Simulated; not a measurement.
# Si₂C (singlet): PBE, r2SCAN, PBE0, B3LYP, r2SCANh over a scan of the distance Si1–C2, cc-pVDZ

Aim: run Si₂C (singlet) with these functionals over a scan of the distance Si1–C2, and hold them against the top wave-function level at the same points.

Computed with an electronic-structure code, Gaussian basis. Level: cc-pVDZ, all electrons in the functionals.

To be run: PBE, r2SCAN, PBE0, B3LYP, r2SCANh, at 1.553 Å; 1.686 Å; 1.876 Å; 2.291 Å; 3.145 Å; 4.550 Å.

1 further run of the same task is left out (for a known fault of the program).

## Step 1: What is computed

The geometry derives from a PBE0/def2-TZVP stationary point (not a proven minimum). One bond is set to the value named and the two fragments are kept rigid.

3 atoms, charge 0, spin multiplicity 1.

Atoms are counted from 1 here; the program's logs count them from 0.

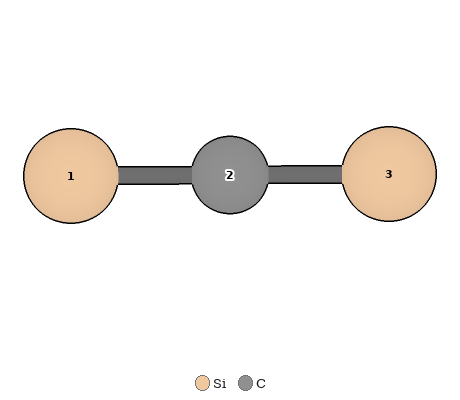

The structure; silicon light orange, carbon grey; atoms are numbered from 1 in the order of the file.

No dispersion term is added. B3LYP takes the VWN-RPA correlation.

The geometry shown and the zero of energy belong to the point 1.686 Å. The yardstick, RCCSDTQ, and other wave-function levels (R restricted, U unrestricted, valence and pair active spaces) come from earlier runs.

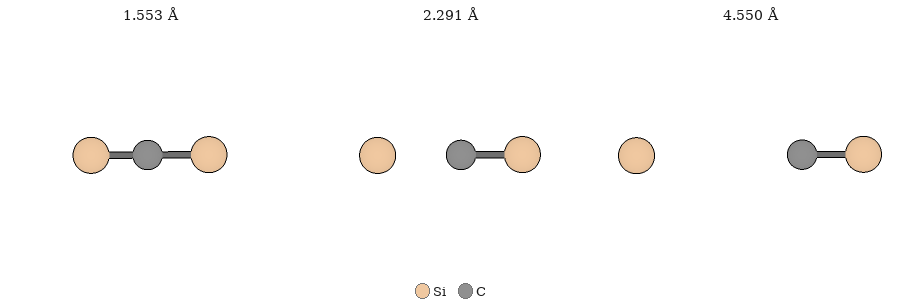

Three points of the scan; sticks are drawn by distance.

## Step 2: PBE, 1.553 Å

in.yaml

```yaml
crystal:
  periodic: [false, false, false]
  atoms:
    - {symbol: Si, position_ang: [0.000000, 0.000000, -1.597200]}
    - {symbol: C, position_ang: [0.000000, 0.000000, -0.044200]}
    - {symbol: Si, position_ang: [0.000000, 0.000000, 1.641400]}
basis:
  gaussian: {orbitals: cc-pVDZ}
hamiltonian: {xc: {name: PBE}}
output: {orbitals: {seedname: orbitals}}
```

Command:

```
$ dft run in.yaml --threads 1 --pin off --events-out ev --progress --plain --max-ram 2816MiB --backend cpu
```

Standard output (excerpt; [...] marks lines left out):

```text
Functional definition: PBE
  name "PBE"
  cite "Perdew, Burke & Ernzerhof, Phys. Rev. Lett. 77, 3865 (1996) doi:10.1103/PhysRevLett.77.3865"
  parent pbe
[...]
503 factors; integrals over basis functions are off by at most 1.1e-3 eV
[...]
mean field -16778.82812229 eV, -616.6105603961 hartree, gradient 1.8e-5 eV, S^2 0.000000; 0 other end points of the search recorded, 0 dependent functions left out
reference -16778.82814892 eV, -616.6105613748 hartree; 17, 17 occupied and 33, 33 virtual orbitals, 503 factors
Total energy: -16778.82814892 eV, -616.6105613748 hartree
```

It took 0.8 s on 1 thread of AMD EPYC 7R13, shared host.

## Step 3: PBE, 1.686 Å

in.yaml

```yaml
crystal:
  periodic: [false, false, false]
  atoms:
    - {symbol: Si, position_ang: [0.000000, 0.000000, 1.685600]}
    - {symbol: C, position_ang: [0.000000, 0.000000, 0.000000]}
    - {symbol: Si, position_ang: [0.000000, 0.000000, -1.685600]}
basis:
  gaussian: {orbitals: cc-pVDZ}
hamiltonian: {xc: {name: PBE}}
output: {orbitals: {seedname: orbitals}}
```

The command is unchanged.

Standard output (excerpt; [...] marks lines left out):

```text
Functional definition: PBE
  name "PBE"
  cite "Perdew, Burke & Ernzerhof, Phys. Rev. Lett. 77, 3865 (1996) doi:10.1103/PhysRevLett.77.3865"
  parent pbe
[...]
503 factors; integrals over basis functions are off by at most 9.3e-4 eV
[...]
mean field -16779.40639464 eV, -616.6318115127 hartree, gradient 7.5e-5 eV, S^2 0.000000; 0 other end points of the search recorded, 0 dependent functions left out
reference -16779.40642180 eV, -616.6318125109 hartree; 17, 17 occupied and 33, 33 virtual orbitals, 503 factors
Total energy: -16779.40642180 eV, -616.6318125109 hartree
```

Wall time 0.55 s (1 thread of AMD EPYC 7R13, shared host).

## Step 4: PBE, 1.876 Å

in.yaml

```yaml
crystal:
  periodic: [false, false, false]
  atoms:
    - {symbol: Si, position_ang: [0.000000, 0.000000, 1.812533]}
    - {symbol: C, position_ang: [0.000000, 0.000000, -0.063467]}
    - {symbol: Si, position_ang: [0.000000, 0.000000, -1.749067]}
basis:
  gaussian: {orbitals: cc-pVDZ}
magnetization: {spin_polarized: true, initial_magnetization: 0}
hamiltonian: {xc: {name: PBE}}
output: {orbitals: {seedname: orbitals}}
```

Same command.

Standard output (excerpt; [...] marks lines left out):

```text
Functional definition: PBE
  name "PBE"
  cite "Perdew, Burke & Ernzerhof, Phys. Rev. Lett. 77, 3865 (1996) doi:10.1103/PhysRevLett.77.3865"
  parent pbe
[...]
503 factors; integrals over basis functions are off by at most 9.4e-4 eV
[...]
mean field -16779.13375214 eV, -616.6217920858 hartree, gradient 7.0e-5 eV, S^2 0.000000; 1 other end points of the search recorded, 0 dependent functions left out
reference -16779.13378020 eV, -616.6217931170 hartree; 17, 17 occupied and 33, 33 virtual orbitals, 503 factors
Total energy: -16779.13378020 eV, -616.6217931170 hartree
```

Run time: 1.1 s. Hardware: 1 thread of AMD EPYC 7R13, shared host.

From the report: ⟨S²⟩ of the determinant 0.000 (pure singlet: 0.00).

From 1.686 Å: +0.273 eV.

## Step 5: PBE, 2.291 Å

in.yaml

```yaml
crystal:
  periodic: [false, false, false]
  atoms:
    - {symbol: Si, position_ang: [0.000000, 0.000000, 2.089200]}
    - {symbol: C, position_ang: [0.000000, 0.000000, -0.201800]}
    - {symbol: Si, position_ang: [0.000000, 0.000000, -1.887400]}
basis:
  gaussian: {orbitals: cc-pVDZ}
magnetization: {spin_polarized: true, initial_magnetization: 0}
hamiltonian: {xc: {name: PBE}}
output: {orbitals: {seedname: orbitals}}
```

Same command.

Standard output (excerpt; [...] marks lines left out):

```text
Functional definition: PBE
  name "PBE"
  cite "Perdew, Burke & Ernzerhof, Phys. Rev. Lett. 77, 3865 (1996) doi:10.1103/PhysRevLett.77.3865"
  parent pbe
[...]
503 factors; integrals over basis functions are off by at most 9.8e-4 eV
[...]
mean field -16777.13398906 eV, -616.5483021480 hartree, gradient 3.6e-6 eV, S^2 0.000000; 10 other end points of the search recorded, 0 dependent functions left out
reference -16777.13401928 eV, -616.5483032587 hartree; 17, 17 occupied and 33, 33 virtual orbitals, 503 factors
Total energy: -16777.13401928 eV, -616.5483032587 hartree
```

Run time: 6 s. Hardware: 1 thread of AMD EPYC 7R13, shared host.

From the report: ⟨S²⟩ of the determinant 0.000 (pure singlet: 0.00).

From 1.686 Å: +2.272 eV.

## Step 6: PBE, 3.145 Å

in.yaml

```yaml
crystal:
  periodic: [false, false, false]
  atoms:
    - {symbol: Si, position_ang: [0.000000, 0.000000, 2.658533]}
    - {symbol: C, position_ang: [0.000000, 0.000000, -0.486467]}
    - {symbol: Si, position_ang: [0.000000, 0.000000, -2.172067]}
basis:
  gaussian: {orbitals: cc-pVDZ}
magnetization: {spin_polarized: true, initial_magnetization: 0}
hamiltonian: {xc: {name: PBE}}
output: {orbitals: {seedname: orbitals}}
```

Same command.

Standard output (excerpt; [...] marks lines left out):

```text
Functional definition: PBE
  name "PBE"
  cite "Perdew, Burke & Ernzerhof, Phys. Rev. Lett. 77, 3865 (1996) doi:10.1103/PhysRevLett.77.3865"
  parent pbe
[...]
503 factors; integrals over basis functions are off by at most 9.5e-4 eV
[...]
mean field -16774.13205990 eV, -616.4379832862 hartree, gradient 5.1e-6 eV, S^2 1.135174; 16 other end points of the search recorded, 0 dependent functions left out
reference -16774.13209598 eV, -616.4379846120 hartree; 17, 17 occupied and 33, 33 virtual orbitals, 503 factors
Total energy: -16774.13209598 eV, -616.4379846120 hartree
```

Run time: 12 s. Hardware: 1 thread of AMD EPYC 7R13, shared host.

From the report: ⟨S²⟩ of the determinant 1.135 (pure singlet: 0.00). The determinant is far from a pure spin state, so its energy mixes those of several spin states (harmless only where they are near-degenerate, as at dissociation).

From 1.686 Å: +5.274 eV.

## Step 7: PBE, 4.550 Å

in.yaml

```yaml
crystal:
  periodic: [false, false, false]
  atoms:
    - {symbol: Si, position_ang: [0.000000, 0.000000, -3.595200]}
    - {symbol: C, position_ang: [0.000000, 0.000000, 0.954800]}
    - {symbol: Si, position_ang: [0.000000, 0.000000, 2.640400]}
basis:
  gaussian: {orbitals: cc-pVDZ}
magnetization: {spin_polarized: true, initial_magnetization: 0}
hamiltonian: {xc: {name: PBE}}
output: {orbitals: {seedname: orbitals}}
```

The command is unchanged.

Standard output (excerpt; [...] marks lines left out):

```text
Functional definition: PBE
  name "PBE"
  cite "Perdew, Burke & Ernzerhof, Phys. Rev. Lett. 77, 3865 (1996) doi:10.1103/PhysRevLett.77.3865"
  parent pbe
[...]
503 factors; integrals over basis functions are off by at most 9.5e-4 eV
[...]
mean field -16773.07236840 eV, -616.3990403420 hartree, gradient 2.1e-6 eV, S^2 1.873326; 17 other end points of the search recorded, 0 dependent functions left out
reference -16773.07240648 eV, -616.3990417414 hartree; 17, 17 occupied and 33, 33 virtual orbitals, 503 factors
Total energy: -16773.07240648 eV, -616.3990417414 hartree
```

Wall time 17 s (1 thread of AMD EPYC 7R13, shared host).

From the report: ⟨S²⟩ of the determinant 1.873 (pure singlet: 0.00). The determinant is far from a pure spin state, so its energy mixes those of several spin states (harmless only where they are near-degenerate, as at dissociation).

From 1.686 Å: +6.334 eV.

## Step 8: r2SCAN, 1.553 Å

in.yaml

```yaml
crystal:
  periodic: [false, false, false]
  atoms:
    - {symbol: Si, position_ang: [0.000000, 0.000000, -1.597200]}
    - {symbol: C, position_ang: [0.000000, 0.000000, -0.044200]}
    - {symbol: Si, position_ang: [0.000000, 0.000000, 1.641400]}
basis:
  gaussian: {orbitals: cc-pVDZ}
hamiltonian: {xc: {name: r2SCAN}}
```

Launched as before.

Standard output (excerpt; [...] marks lines left out):

```text
Functional definition: r2SCAN
  name "r2SCAN"
  cite "Furness, Kaplan, Ning, Perdew & Sun, J. Phys. Chem. Lett. 11, 8208 (2020) doi:10.1021/acs.jpclett.0c02405"
  cite "Furness, Kaplan, Ning, Perdew & Sun, J. Phys. Chem. Lett. 11, 9248 (2020) doi:10.1021/acs.jpclett.0c03077"
  parent r2scan
[...]
503 factors; integrals over basis functions are off by at most 1.1e-3 eV
[...]
mean field -16785.90871842 eV, -616.8707675045 hartree, gradient 4.8e-5 eV, S^2 0.000000; 0 other end points of the search recorded, 0 dependent functions left out
reference -16785.90872578 eV, -616.8707677748 hartree; 17, 17 occupied and 33, 33 virtual orbitals, 503 factors
Total energy: -16785.90872578 eV, -616.8707677748 hartree
```

It took 1.2 s on 1 thread of AMD EPYC 7R13, shared host.

## Step 9: r2SCAN, 1.686 Å

in.yaml

```yaml
crystal:
  periodic: [false, false, false]
  atoms:
    - {symbol: Si, position_ang: [0.000000, 0.000000, 1.685600]}
    - {symbol: C, position_ang: [0.000000, 0.000000, 0.000000]}
    - {symbol: Si, position_ang: [0.000000, 0.000000, -1.685600]}
basis:
  gaussian: {orbitals: cc-pVDZ}
hamiltonian: {xc: {name: r2SCAN}}
output: {forces: true}
```

The command is unchanged.

Standard output (excerpt; [...] marks lines left out):

```text
Functional definition: r2SCAN
  name "r2SCAN"
  cite "Furness, Kaplan, Ning, Perdew & Sun, J. Phys. Chem. Lett. 11, 8208 (2020) doi:10.1021/acs.jpclett.0c02405"
  cite "Furness, Kaplan, Ning, Perdew & Sun, J. Phys. Chem. Lett. 11, 9248 (2020) doi:10.1021/acs.jpclett.0c03077"
  parent r2scan
[...]
503 factors; integrals over basis functions are off by at most 9.3e-4 eV
[...]
reference -16786.44263673 eV, -616.8903886402 hartree; 17, 17 occupied and 33, 33 virtual orbitals, 503 factors
Total energy: -16786.44263673 eV, -616.8903886402 hartree
Atom 0 at     0.000000     0.000000     1.685600 Å, force    -0.000000    -0.000000     0.906696 eV/Å
Atom 1 at     0.000000     0.000000     0.000000 Å, force     0.000000     0.000000     0.000000 eV/Å
Atom 2 at     0.000000     0.000000    -1.685600 Å, force    -0.000000    -0.000000    -0.906696 eV/Å
Dipole moment:    -0.000000     0.000000     0.000000 e Å
```

Run time: 1.4 s. Hardware: 1 thread of AMD EPYC 7R13, shared host.

## Step 10: r2SCAN, 1.876 Å

in.yaml

```yaml
crystal:
  periodic: [false, false, false]
  atoms:
    - {symbol: Si, position_ang: [0.000000, 0.000000, 1.812533]}
    - {symbol: C, position_ang: [0.000000, 0.000000, -0.063467]}
    - {symbol: Si, position_ang: [0.000000, 0.000000, -1.749067]}
basis:
  gaussian: {orbitals: cc-pVDZ}
magnetization: {spin_polarized: true, initial_magnetization: 0}
hamiltonian: {xc: {name: r2SCAN}}
```

Same command.

Standard output (excerpt; [...] marks lines left out):

```text
Functional definition: r2SCAN
  name "r2SCAN"
  cite "Furness, Kaplan, Ning, Perdew & Sun, J. Phys. Chem. Lett. 11, 8208 (2020) doi:10.1021/acs.jpclett.0c02405"
  cite "Furness, Kaplan, Ning, Perdew & Sun, J. Phys. Chem. Lett. 11, 9248 (2020) doi:10.1021/acs.jpclett.0c03077"
  parent r2scan
[...]
503 factors; integrals over basis functions are off by at most 9.4e-4 eV
[...]
mean field -16786.09415078 eV, -616.8775820178 hartree, gradient 2.9e-5 eV, S^2 0.000000; 2 other end points of the search recorded, 0 dependent functions left out
reference -16786.09416016 eV, -616.8775823626 hartree; 17, 17 occupied and 33, 33 virtual orbitals, 503 factors
Total energy: -16786.09416016 eV, -616.8775823626 hartree
```

It took 2.5 s on 1 thread of AMD EPYC 7R13, shared host.

From the report: ⟨S²⟩ of the determinant 0.000 (pure singlet: 0.00).

From 1.686 Å: +0.348 eV.

## Step 11: r2SCAN, 2.291 Å

in.yaml

```yaml
crystal:
  periodic: [false, false, false]
  atoms:
    - {symbol: Si, position_ang: [0.000000, 0.000000, 2.089200]}
    - {symbol: C, position_ang: [0.000000, 0.000000, -0.201800]}
    - {symbol: Si, position_ang: [0.000000, 0.000000, -1.887400]}
basis:
  gaussian: {orbitals: cc-pVDZ}
magnetization: {spin_polarized: true, initial_magnetization: 0}
hamiltonian: {xc: {name: r2SCAN}}
output: {forces: true}
```

Same command.

Standard output:

```text
Functional definition: r2SCAN
  name "r2SCAN"
  cite "Furness, Kaplan, Ning, Perdew & Sun, J. Phys. Chem. Lett. 11, 8208 (2020) doi:10.1021/acs.jpclett.0c02405"
  cite "Furness, Kaplan, Ning, Perdew & Sun, J. Phys. Chem. Lett. 11, 9248 (2020) doi:10.1021/acs.jpclett.0c03077"
  parent r2scan
  parameter k0 = 0.174
  parameter k1 = 0.065
  parameter a1 = 4.9479
  exchange = r2scan_x(k0 = k0, k1 = k1, a1 = a1)
  correlation = r2scan_c
503 factors; integrals over basis functions are off by at most 9.8e-4 eV
mean field evaluation 1: about -16765.8698 eV, gradient 5.2e1 eV
mean field evaluation 2: about -16647.2411 eV, gradient 9.3e1 eV
mean field evaluation 4: about -16729.0502 eV, gradient 5.9e1 eV
mean field evaluation 8: about -16783.9347 eV, gradient 6.3e-2 eV
mean field evaluation 16: about -16783.9436 eV, gradient 9.2e-1 eV
mean field evaluation 32: about -16783.9523 eV, gradient 4.7e-6 eV
mean field evaluation 64: about -16783.9523 eV, gradient 4.7e-5 eV
mean field evaluation 96: about -16782.5035 eV, gradient 7.7e0 eV
mean field -16783.95229172 eV, -616.7988701493 hartree, gradient 4.2e-6 eV, S^2 0.261925; 10 other end points of the search recorded, 0 dependent functions left out
the calculation of the forces begins
reference -16783.95230158 eV, -616.7988705116 hartree; 17, 17 occupied and 33, 33 virtual orbitals, 503 factors
Total energy: -16783.95230158 eV, -616.7988705116 hartree
Atom 0 at     0.000000     0.000000     2.089200 Å, force     0.000000    -0.000000    -5.221672 eV/Å
Atom 1 at     0.000000     0.000000    -0.201800 Å, force    -0.000000     0.000000     6.486490 eV/Å
Atom 2 at     0.000000     0.000000    -1.887400 Å, force     0.000000    -0.000000    -1.264818 eV/Å
Dipole moment:    -0.000000     0.000000     0.448196 e Å
```

Wall time 18 s (1 thread of AMD EPYC 7R13, shared host).

From the report: ⟨S²⟩ of the determinant 0.262 (pure singlet: 0.00).

From 1.686 Å: +2.490 eV.

## Step 12: r2SCAN, 3.145 Å

in.yaml

```yaml
crystal:
  periodic: [false, false, false]
  atoms:
    - {symbol: Si, position_ang: [0.000000, 0.000000, 2.658533]}
    - {symbol: C, position_ang: [0.000000, 0.000000, -0.486467]}
    - {symbol: Si, position_ang: [0.000000, 0.000000, -2.172067]}
basis:
  gaussian: {orbitals: cc-pVDZ}
magnetization: {spin_polarized: true, initial_magnetization: 0}
hamiltonian: {xc: {name: r2SCAN}}
output: {forces: true}
```

Launched as before.

Standard output:

```text
Functional definition: r2SCAN
  name "r2SCAN"
  cite "Furness, Kaplan, Ning, Perdew & Sun, J. Phys. Chem. Lett. 11, 8208 (2020) doi:10.1021/acs.jpclett.0c02405"
  cite "Furness, Kaplan, Ning, Perdew & Sun, J. Phys. Chem. Lett. 11, 9248 (2020) doi:10.1021/acs.jpclett.0c03077"
  parent r2scan
  parameter k0 = 0.174
  parameter k1 = 0.065
  parameter a1 = 4.9479
  exchange = r2scan_x(k0 = k0, k1 = k1, a1 = a1)
  correlation = r2scan_c
503 factors; integrals over basis functions are off by at most 9.5e-4 eV
mean field evaluation 1: about -16752.1296 eV, gradient 5.7e1 eV
mean field evaluation 2: about -16468.3381 eV, gradient 9.3e1 eV
mean field evaluation 4: about -16661.1810 eV, gradient 6.8e1 eV
mean field evaluation 8: about -16780.3586 eV, gradient 2.1e-1 eV
mean field evaluation 16: about -16780.4291 eV, gradient 1.2e0 eV
mean field evaluation 32: about -16781.0884 eV, gradient 2.0e-5 eV
mean field evaluation 64: about -16657.7763 eV, gradient 6.9e1 eV
mean field evaluation 96: about -16781.0884 eV, gradient 6.9e-4 eV
mean field evaluation 128: about -16780.9848 eV, gradient 2.0e-1 eV
mean field evaluation 160: about -16780.9874 eV, gradient 3.9e-3 eV
mean field evaluation 192: about -16777.5855 eV, gradient 1.4e1 eV
mean field evaluation 224: about -16780.5516 eV, gradient 4.8e0 eV
mean field evaluation 256: about -16781.0729 eV, gradient 8.5e-1 eV
mean field -16781.08839895 eV, -616.6936240311 hartree, gradient 6.5e-6 eV, S^2 1.338275; 17 other end points of the search recorded, 0 dependent functions left out
the calculation of the forces begins
reference -16781.08841003 eV, -616.6936244385 hartree; 17, 17 occupied and 33, 33 virtual orbitals, 503 factors
Total energy: -16781.08841003 eV, -616.6936244385 hartree
Atom 0 at     0.000000     0.000000     2.658533 Å, force    -0.000000    -0.000000    -1.679558 eV/Å
Atom 1 at     0.000000     0.000000    -0.486467 Å, force    -0.000000     0.000000     3.462218 eV/Å
Atom 2 at     0.000000     0.000000    -2.172067 Å, force     0.000000    -0.000000    -1.782660 eV/Å
Dipole moment:    -0.000000     0.000000     0.441778 e Å
```

Run time: 28 s. Hardware: 1 thread of AMD EPYC 7R13, shared host.

From the report: ⟨S²⟩ of the determinant 1.338 (pure singlet: 0.00). The determinant is far from a pure spin state, so its energy mixes those of several spin states (harmless only where they are near-degenerate, as at dissociation).

From 1.686 Å: +5.354 eV.

(Part 1 of 3 ends here.)
